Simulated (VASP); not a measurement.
# Lattice of Li2S across functionals and dispersion corrections, part 2 of 2

Aim: relax Li2S at several levels and hold each cell against experiment. LASPH is on for some levels and off for others; the table marks which. The start is a cell from a database of measured crystal structures.

VASP 6.6.1, plane waves and PAW; the level of theory is named at each step.

So far. Step 2 (Relaxation with PBE): It ends with forces that vanish by symmetry and a pressure of -0.04 GPa. The volume lies -1.2 % from that of the database's start, which holds the thermal and zero-point expansion of its experiment. The conventional cell has a = 5.701 Å. Against its usual tendency, PBE gives a cell smaller than the listed one.

## Step 3: Relaxation with LDA

This step: LDA; plane waves and PAW (Li_sv, S) (VASP 6.6.1).

LDA, the lowest rung, knows the local density alone.

INCAR

```
SYSTEM = Li2S
PREC = Accurate
ENCUT = 700
EDIFF = 1E-06
NELM = 100
ISMEAR = -1
SIGMA = 0.05
LREAL = .FALSE.
ALGO = Normal
GGA = CA
NBANDS = 12
LORBIT = 11
LWAVE = .FALSE.
LCHARG = .FALSE.
KPAR = 2
IBRION = 2
NSW = 60
ISIF = 3
EDIFFG = -0.01
```

POSCAR

```
Li2S
1.0
    0.0000000000      2.8615000000      2.8615000000
    2.8615000000      0.0000000000      2.8615000000
    2.8615000000      2.8615000000      0.0000000000
Li S
2 1
Direct
    0.2500000000      0.2500000000      0.2500000000
    0.7500000000      0.7500000000      0.7500000000
    0.0000000000      0.0000000000      0.0000000000
```

KPOINTS

```
Automatic mesh
0
Gamma
6 6 6
0 0 0
```

The projector-augmented-wave data sets are Li_sv and S (PBE family, release 64).

The run is started by

```
mpirun -np 2 vasp_std
```

Output:

```text
[banner, memory and clock lines left out]
running    2 mpi-ranks, on    1 nodes
 distrk:  each k-point on    1 cores,    2 groups
 distr:  one band on    1 cores,    1 groups

 POSCAR found type information on POSCAR LiS
 POSCAR found :  2 types and       3 ions
|                                                                             |
|               ----> ADVICE to this user running VASP <----                  |
|                                                                             |
|     You enforced a specific xc type in the INCAR file but a different       |
|     [... a line on the potential file left out ...]
|     I HOPE YOU KNOW WHAT YOU ARE DOING!                                     |
|                                                                             |

 LDA part: xc-table for (Slater(with rela. corr.)+CA(PZ))
 , standard interpolation
 POSCAR, INCAR and KPOINTS ok, starting setup
 FFT: planning ... GRIDC
 FFT: planning ... GRID_SOFT
 FFT: planning ... GRID
 WAVECAR not read
 entering main loop
       N       E                     dE             d eps       ncg     rms          rms(c)
DAV:   1     0.497816002530E+02    0.49782E+02   -0.63893E+03   384   0.119E+03
DAV:   2    -0.712071492489E+01   -0.56902E+02   -0.54256E+02   496   0.230E+02
DAV:   3    -0.130926632807E+02   -0.59719E+01   -0.59372E+01   680   0.517E+01
DAV:   4    -0.133313258859E+02   -0.23866E+00   -0.23855E+00   572   0.114E+01
DAV:   5    -0.133368943457E+02   -0.55685E-02   -0.55681E-02   548   0.157E+00    0.304E+00
DAV:   6    -0.130305675953E+02    0.30633E+00   -0.52158E-01   476   0.308E+00    0.200E+00
DAV:   8    -0.129996157606E+02    0.39068E-03   -0.23173E-02   604   0.964E-01    0.494E-01
DAV:   9    -0.129990851199E+02    0.53064E-03   -0.13268E-03   516   0.227E-01    0.230E-01
DAV:  10    -0.129991082848E+02   -0.23165E-04   -0.37194E-04   436   0.127E-01    0.103E-01
DAV:  11    -0.129991040066E+02    0.42782E-05   -0.65586E-05   544   0.595E-02    0.449E-02
DAV:  12    -0.129991011265E+02    0.28801E-05   -0.64145E-06   468   0.186E-02    0.277E-03
DAV:  13    -0.129991014408E+02   -0.31431E-06   -0.20248E-06   404   0.866E-03
   1 F= -.12999101E+02 E0= -.12999101E+02  d E =-.129991E+02
 curvature:   0.00 expect dE= 0.000E+00 dE for cont linesearch  0.000E+00
 trial: gam= 0.00000 g(F)=  0.187E-49 g(S)=  0.417E-01 ort = 0.000E+00 (trialstep = 0.100E+01)
 search vector abs. value=  0.417E-01
 bond charge predicted
       N       E                     dE             d eps       ncg     rms          rms(c)
DAV:   1    -0.131028475366E+02   -0.10375E+00   -0.12613E+00   396   0.753E+00    0.197E+00
DAV:   2    -0.130404887986E+02    0.62359E-01   -0.20555E-01   524   0.294E+00    0.881E-01
DAV:   3    -0.130310872238E+02    0.94016E-02   -0.28438E-02   436   0.972E-01    0.489E-01
DAV:   4    -0.130299507081E+02    0.11365E-02   -0.21271E-03   640   0.288E-01    0.176E-01
DAV:   5    -0.130298258280E+02    0.12488E-03   -0.47404E-04   632   0.133E-01    0.870E-02
DAV:   6    -0.130298194619E+02    0.63660E-05   -0.43652E-05   500   0.556E-02    0.271E-02
DAV:   7    -0.130298161269E+02    0.33350E-05   -0.58147E-06   492   0.237E-02    0.359E-03
DAV:   8    -0.130298161280E+02   -0.10168E-08   -0.72649E-07   300   0.828E-03
   2 F= -.13029816E+02 E0= -.13029816E+02  d E =-.307147E-01
 trial-energy change:   -0.030715  1 .order   -0.030338   -0.041708   -0.018967
 step:   1.7127(harm=  1.8341)  dis= 0.00000  next Energy=   -13.036711 (dE=-0.376E-01)
 bond charge predicted
       N       E                     dE             d eps       ncg     rms          rms(c)
DAV:   1    -0.130743839880E+02   -0.44568E-01   -0.64993E-01   396   0.544E+00    0.141E+00
DAV:   2    -0.130428447711E+02    0.31539E-01   -0.10465E-01   524   0.210E+00    0.638E-01
DAV:   3    -0.130378701804E+02    0.49746E-02   -0.14935E-02   432   0.710E-01    0.349E-01
DAV:   4    -0.130373016793E+02    0.56850E-03   -0.10926E-03   640   0.208E-01    0.129E-01
DAV:   5    -0.130372360300E+02    0.65649E-04   -0.23895E-04   620   0.945E-02    0.632E-02
DAV:   6    -0.130372330303E+02    0.29997E-05   -0.23513E-05   468   0.424E-02    0.228E-02
DAV:   7    -0.130372311091E+02    0.19212E-05   -0.31965E-06   428   0.182E-02    0.271E-03
DAV:   8    -0.130372311082E+02    0.89744E-09   -0.39058E-07   244   0.648E-03
   3 F= -.13037231E+02 E0= -.13037231E+02  d E =-.381297E-01
 curvature:  -0.90 expect dE=-0.342E-04 dE for cont linesearch -0.342E-04
 trial: gam=-0.02929 g(F)=  0.505E-49 g(S)=  0.381E-04 ort = 0.126E-02 (trialstep = 0.114E+01)
 search vector abs. value=  0.348E-07
 reached required accuracy - stopping structural energy minimisation
```

Elapsed: 22 s, on 2 MPI ranks of Intel Xeon Platinum 8488C (Sapphire Rapids), shared host; peak memory 0.34 GiB.

Parts of OUTCAR (step 3):

```text
The static configuration has the point symmetry O_h .

 Found     16 irreducible k-points:

   NELECT =      12.0000    total number of electrons

 E-fermi :   2.8072

 k-point     1 :       0.0000    0.0000    0.0000
  band No.  band energies     occupation
    ...
      2     -41.2055      2.00000
      3      -9.4649      2.00000
      4       1.6872      2.00000
      5       1.6872      2.00000
      6       1.6872      2.00000
      7       6.0895      0.00000
      8       7.7257      0.00000
      9       7.7257      0.00000
     10       7.7257      0.00000
     11      13.0226      0.00000
    ...

 k-point     2 :       0.1667    0.0000    0.0000
  band No.  band energies     occupation
    ...
      2     -41.2095      2.00000
      3      -9.3558      2.00000
      4       0.6351      2.00000
      5       1.5183      2.00000
      6       1.5183      2.00000
      7       6.7377      0.00000
      8       8.1279      0.00000
      9       8.1279      0.00000
     10       8.4604      0.00000
     11      11.6535      0.00000
    ...

  Total       -0.0280869     -0.0280869     -0.0280869      0.0000000      0.0000000      0.0000000
  in kB       -1.0380100     -1.0380100     -1.0380100      0.0000000      0.0000000      0.0000000
  external PRESSURE =      -1.0380100 kB  Pullay stress =       0.0000000 kB

  energy-cutoff  :      700.00
  volume of cell :       43.35
      direct lattice vectors                 reciprocal lattice vectors
     0.000000000  2.788223364  2.788223364    -0.179325662  0.179325662  0.179325662
     2.788223364  0.000000000  2.788223364     0.179325662 -0.179325662  0.179325662
     2.788223364  2.788223364  0.000000000     0.179325662  0.179325662 -0.179325662

 POSITION                                       TOTAL-FORCE (eV/Angst)
 -----------------------------------------------------------------------------------
      1.39411      1.39411      1.39411        -0.000000     -0.000000     -0.000000
      4.18234      4.18234      4.18234         0.000000      0.000000      0.000000
      0.00000      0.00000      0.00000        -0.000000     -0.000000     -0.000000
 -----------------------------------------------------------------------------------
    total drift:                                0.000000      0.000000      0.000000

  FREE ENERGIE OF THE ION-ELECTRON SYSTEM (eV)
  ---------------------------------------------------
  free  energy   TOTEN  =       -13.0372311082 eV

  energy  without entropy=      -13.0372311082  energy(sigma->0) =      -13.03723111

 total charge
# of ion       s       p       d       tot
------------------------------------------
    1        2.027   0.087   0.000   2.114
    2        2.027   0.087   0.000   2.114
    3        1.293   2.479   0.000   3.772
--------------------------------------------------
tot          5.346   2.654   0.000   8.000

[... 8 parts as in an earlier step ...]

[... 5 further parts left out ...]
```

The PAW data sets were made with PBE, though LDA sets exist; this is a small mismatch.

Relaxation path:

```csv
step,energy less that of the first step (eV),largest force (eV/Å),pressure (GPa),volume (Å³)
1,0.0000,0.0000,-3.18,46.86
2,-0.0307,0.0000,-1.51,44.79
3,-0.0381,0.0000,-0.10,43.35
```

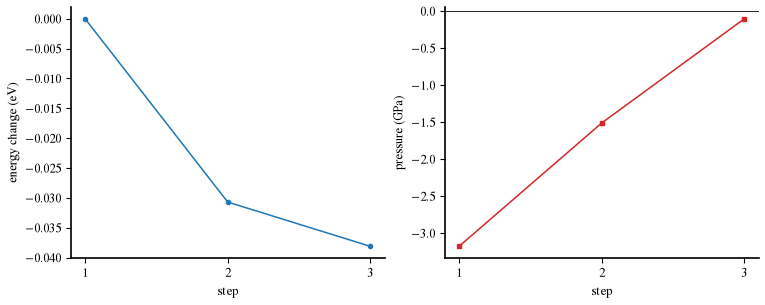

Energy and pressure along the relaxation.

| conventional cell, symmetrised | before | after | change |
| --- | --- | --- | --- |
| a (Å) | 5.723 | 5.576 | -2.6 % |
| b (Å) | 5.723 | 5.576 | -2.6 % |
| c (Å) | 5.723 | 5.576 | -2.6 % |
| volume (Å³/atom) | 15.62 | 14.45 | -7.5 % |

The relaxed structure:

```xyz
3
Lattice="0.0000 2.7882 2.7882 2.7882 0.0000 2.7882 2.7882 2.7882 0.0000" Properties=species:S:1:pos:R:3 pbc="T T T"
Li    1.3941    1.3941    1.3941
Li    4.1823    4.1823    4.1823
S     0.0000    0.0000    0.0000
```

This step gave:

```yaml
free_energy_toten: -13.04 eV
fermi_energy: 2.807 eV
pressure: -0.1038 GPa
scf_cycles_over_all_ionic_steps: 29
gap_on_the_k_mesh: 3.122 eV
least_direct_gap_on_the_k_mesh: 4.402 eV
```

It ends at 14.45 Å³/atom, -7.5 % from the start, with -0.10 GPa left. The conventional cell has a = 5.576 Å.

## Step 4: Relaxation with r2SCAN

This step: r2SCAN; plane waves and PAW (Li_sv, S) (VASP 6.6.1).

r2SCAN adds the kinetic-energy density, costs more than a GGA and is run with LASPH.

INCAR: that of step 3 with these lines changed.

```diff
@@ -9,3 +9,4 @@
 ALGO = Normal
-GGA = CA
+METAGGA = R2SCAN
+LASPH = .TRUE.
 NBANDS = 12
```

POSCAR is that of step 3.

KPOINTS is that of step 3.

The run is started by

```
mpirun -np 2 vasp_std
```

Output:

```text
[banner, memory and clock lines left out]
running    2 mpi-ranks, on    1 nodes
[...]
[... a notice as in an earlier step ...]

 LDA part: xc-table for (None), standard interpolation
 POSCAR, INCAR and KPOINTS ok, starting setup
[...]
entering main loop
       N       E                     dE             d eps       ncg     rms          rms(c)
DAV:   1     0.475731355329E+02    0.47573E+02   -0.66066E+03   384   0.123E+03
DAV:   2    -0.121893614402E+02   -0.59762E+02   -0.57041E+02   496   0.240E+02
DAV:   3    -0.191588626705E+02   -0.69695E+01   -0.69281E+01   696   0.566E+01
DAV:   4    -0.194152583971E+02   -0.25640E+00   -0.25625E+00   548   0.129E+01
[...]
DAV:  11    -0.173812777129E+02   -0.70848E-04   -0.29386E-04   436   0.135E-01    0.253E-01
DAV:  12    -0.173812428123E+02    0.34901E-04   -0.68844E-05   444   0.765E-02    0.166E-02
DAV:  13    -0.173812428997E+02   -0.87417E-07   -0.16727E-06   484   0.148E-02
   1 F= -.17381243E+02 E0= -.17381243E+02  d E =-.173812E+02
[...]
DAV:   7    -0.173839789000E+02   -0.10244E-05   -0.12469E-07   244   0.470E-03    0.154E-03
DAV:   8    -0.173839790180E+02   -0.11803E-06   -0.23780E-08   228   0.170E-03
   2 F= -.17383979E+02 E0= -.17383979E+02  d E =-.273612E-02
 trial-energy change:   -0.002736  1 .order   -0.002710   -0.003696   -0.001724
 step:   1.7666(harm=  1.8742)  dis= 0.00000  next Energy=   -17.384652 (dE=-0.341E-02)
[...]
N       E                     dE             d eps       ncg     rms          rms(c)
DAV:   1    -0.173876866202E+02   -0.37077E-02   -0.57047E-02   392   0.163E+00    0.431E-01
DAV:   2    -0.173851211689E+02    0.25655E-02   -0.90965E-03   560   0.686E-01    0.229E-01
DAV:   3    -0.173847216957E+02    0.39947E-03   -0.14073E-03   440   0.223E-01    0.112E-01
DAV:   4    -0.173847050103E+02    0.16685E-04   -0.42891E-05   512   0.557E-02    0.807E-02
DAV:   5    -0.173846985465E+02    0.64638E-05   -0.15679E-05   676   0.405E-02    0.132E-02
DAV:   6    -0.173846969261E+02    0.16204E-05   -0.19470E-06   460   0.146E-02    0.776E-03
DAV:   7    -0.173846975275E+02   -0.60135E-06   -0.10063E-07   232   0.441E-03
   3 F= -.17384698E+02 E0= -.17384698E+02  d E =-.345463E-02
[...]
reached required accuracy - stopping structural energy minimisation
```

Run time: 84 s. Hardware: 2 MPI ranks; peak memory 0.41 GiB.

Parts of OUTCAR (step 4):

```text
  Total       -0.0079190     -0.0079190     -0.0079190      0.0000000      0.0000000      0.0000000
  in kB       -0.2772381     -0.2772381     -0.2772381      0.0000000      0.0000000      0.0000000
  external PRESSURE =      -0.2772381 kB  Pullay stress =       0.0000000 kB

 POSITION                                       TOTAL-FORCE (eV/Angst)
 -----------------------------------------------------------------------------------
      1.41950      1.41950      1.41950        -0.000000     -0.000000     -0.000000
      4.25850      4.25850      4.25850         0.000000      0.000000      0.000000
     -0.00000      0.00000      0.00000        -0.000000     -0.000000     -0.000000
 -----------------------------------------------------------------------------------
    total drift:                                0.000000      0.000000      0.000000

  FREE ENERGIE OF THE ION-ELECTRON SYSTEM (eV)
  ---------------------------------------------------
  free  energy   TOTEN  =       -17.3846975275 eV

  energy  without entropy=      -17.3846975275  energy(sigma->0) =      -17.38469753

[... 2 parts as in an earlier step ...]

[... 2 further parts left out ...]
[key lines of the parts left out:]
E-fermi :   2.3139
```

The PAW data sets were made with PBE, which is usual practice but a small mismatch for other functionals.

Step by step:

```
step  energy less that of the first step (eV)  largest force (eV/Å)  pressure (GPa)  volume (Å³)
   1                                   0.0000                0.0000           -0.95        46.86
   2                                  -0.0027                0.0000           -0.45        46.24
   3                                  -0.0035                0.0000           -0.03        45.76
```

```
conventional cell, symmetrised  before  after  change
                         a (Å)   5.723  5.678  -0.8 %
                         b (Å)   5.723  5.678  -0.8 %
                         c (Å)   5.723  5.678  -0.8 %
              volume (Å³/atom)   15.62  15.25  -2.3 %
```

Final coordinates:

```xyz
3
Lattice="0.0000 2.8390 2.8390 2.8390 0.0000 2.8390 2.8390 2.8390 0.0000" Properties=species:S:1:pos:R:3 pbc="T T T"
Li    1.4195    1.4195    1.4195
Li    4.2585    4.2585    4.2585
S     0.0000    0.0000    0.0000
```

It ends at 15.25 Å³/atom, -2.3 % from the start, with -0.03 GPa left. The conventional cell has a = 5.678 Å.

## Step 5: Relaxation with PBE + D3(BJ)

This step: PBE with D3(BJ); plane waves and PAW (Li_sv, S) (VASP 6.6.1).

A dispersion term adds the long-range attraction that semilocal functionals lack. D3 with Becke-Johnson damping keeps a finite attraction at short range.

INCAR: that of step 4 with these lines changed.

```diff
@@ -9,4 +9,4 @@
 ALGO = Normal
-METAGGA = R2SCAN
-LASPH = .TRUE.
+GGA = PE
+IVDW = 12
 NBANDS = 12
```

POSCAR is that of step 4.

KPOINTS is that of step 4.

The run is started by

```
mpirun -np 2 vasp_std
```

Output:

```text
[... set-up lines as in an earlier step ...]
 entering main loop
       N       E                     dE             d eps       ncg     rms          rms(c)
[... 14 cycles as in an earlier step ...]
   1 F= -.12770679E+02 E0= -.12770679E+02  d E =-.127707E+02
[...]
2 F= -.12805722E+02 E0= -.12805722E+02  d E =-.350432E-01
[...]
3 F= -.12813939E+02 E0= -.12813939E+02  d E =-.432604E-01
[...]
4 F= -.12813976E+02 E0= -.12813976E+02  d E =-.432972E-01
[...]
reached required accuracy - stopping structural energy minimisation
```

The job ended after 33 s (2 MPI ranks; peak memory 0.41 GiB).

OUTCAR, selected parts (step 5):

```text
 Edisp (eV)   -0.84843

 Edisp (eV)   -0.85078

  Total       0.00278     0.00278     0.00278     0.00000     0.00000     0.00000
  in kB       0.10343     0.10343     0.10343     0.00000     0.00000     0.00000
  external pressure =        0.10 kB  Pullay stress =        0.00 kB

 POSITION                                       TOTAL-FORCE (eV/Angst)
 -----------------------------------------------------------------------------------
      1.39084      1.39084      1.39084         0.000000      0.000000      0.000000
      4.17251      4.17251      4.17251        -0.000000     -0.000000     -0.000000
      2.78168      5.56335      2.78168        -0.000000      0.000000     -0.000000
 -----------------------------------------------------------------------------------
    total drift:                                0.000000      0.000000      0.000000

  FREE ENERGIE OF THE ION-ELECTRON SYSTEM (eV)
  ---------------------------------------------------
  free  energy   TOTEN  =       -12.8139758423 eV

  energy  without entropy=      -12.8139758423  energy(sigma->0) =      -12.81397584

[... 2 parts as in an earlier step ...]

[... 2 further parts left out ...]
[key lines of the parts left out:]
E-fermi :   2.9664
```

After so large a change of volume the plane waves of the start cell no longer fit, so the final stress carries a basis-set error.

Relaxation path:

```
step  energy less that of the first step (eV)  largest force (eV/Å)  pressure (GPa)  volume (Å³)
   1                                   0.0000                0.0000           -3.40        46.86
   2                                  -0.0350                0.0000           -1.61        44.65
   3                                  -0.0433                0.0000           -0.12        43.16
   4                                  -0.0433                0.0000            0.01        43.05
```

```
conventional cell, symmetrised  before  after  change
                         a (Å)   5.723  5.563  -2.8 %
                         b (Å)   5.723  5.563  -2.8 %
                         c (Å)   5.723  5.563  -2.8 %
              volume (Å³/atom)   15.62  14.35  -8.1 %
```

The relaxed structure:

```
Li S
1.0
     0.00000    2.78168    2.78168
     2.78168    0.00000    2.78168
     2.78168    2.78168    0.00000
Li S
2 1
Cartesian
  1.3908 1.3908 1.3908
  4.1725 4.1725 4.1725
  0.0000 0.0000 0.0000
```

It ends at 14.35 Å³/atom, -8.1 % from the start, with 0.01 GPa left. The conventional cell has a = 5.563 Å. Against plain PBE, the dispersion term moves a by -2.4 %.

## Step 6: The cells as a table

This step: relaxed cells at several levels; plane waves and PAW (VASP 6.6.1).

No new run; the numbers come from the runs before.

Lengths are those of the conventional cell; cost is the wall time of each run, as given at its step, times its ranks, without the set-up around it; LASPH differs between rows, which moves results and costs too. Results by level, by row:

| level | volume (Å³/atom) | change from the start (%) | a (Å) | cost (core minutes) | LASPH |
| --- | --- | --- | --- | --- | --- |
| PBE | 15.44 | -1.2 | 5.701 | 0.767 | off |
| LDA | 14.45 | -7.5 | 5.576 | 0.733 | off |
| r2SCAN | 15.25 | -2.3 | 5.678 | 2.8 | on |
| PBE + D3(BJ) | 14.35 | -8.1 | 5.563 | 1.1 | off |

## Step 7: Outcome

* volume, PBE: 15.44 Å³/atom
* volume, LDA: 14.45 Å³/atom
* volume, r2SCAN: 15.25 Å³/atom
* volume, PBE + D3(BJ): 14.35 Å³/atom

For Li2S the levels give volumes between 14.35 Å³/atom (PBE + D3(BJ)) and 15.44 Å³/atom (PBE), a spread of 7.6 %, while the cost of the finished runs spans a factor of 3.8. Against the volume of the start, a cell from experiment, PBE comes nearest (-1.2 %) and PBE + D3(BJ) lies farthest (-8.1 %); thermal expansion is in that cell alone. Within 2 % of it: PBE. The costs hold the number of ionic steps as well as the price of the functional. Adding D3(BJ) to PBE changes the volume by -7.1 % (a by -2.4 %). Within 0.02 Å all end in space group Fm-3m; the runs can't lower the symmetry of the start. LASPH is on for some levels and off for others, so differences between them are not the functional's alone. Each is a single relaxation on the plane waves of the start cell, so larger changes of volume carry a basis-set error that was not tested here. Zero-point and thermal expansion are not included.

[Lines on the potential files, build, host, timing and source positions are cut from VASP's logs without a mark.]

[Logs are printed without paths, hosts, clocks, repeated set-up lines and the standing remarks that a program may print on its own settings, such as how far it seeks lower states.]

[Hosts, paths, dates, database ids (printed as entryN), source tags and the programs' standing remarks are cut or masked in the printed files.]

[A measured line is paired with the nearest computed mode of its activity, which favours agreement.]

[In band tables of VASP the shares of atoms and orbitals are scaled to a sum of 1 inside the atoms' spheres.]
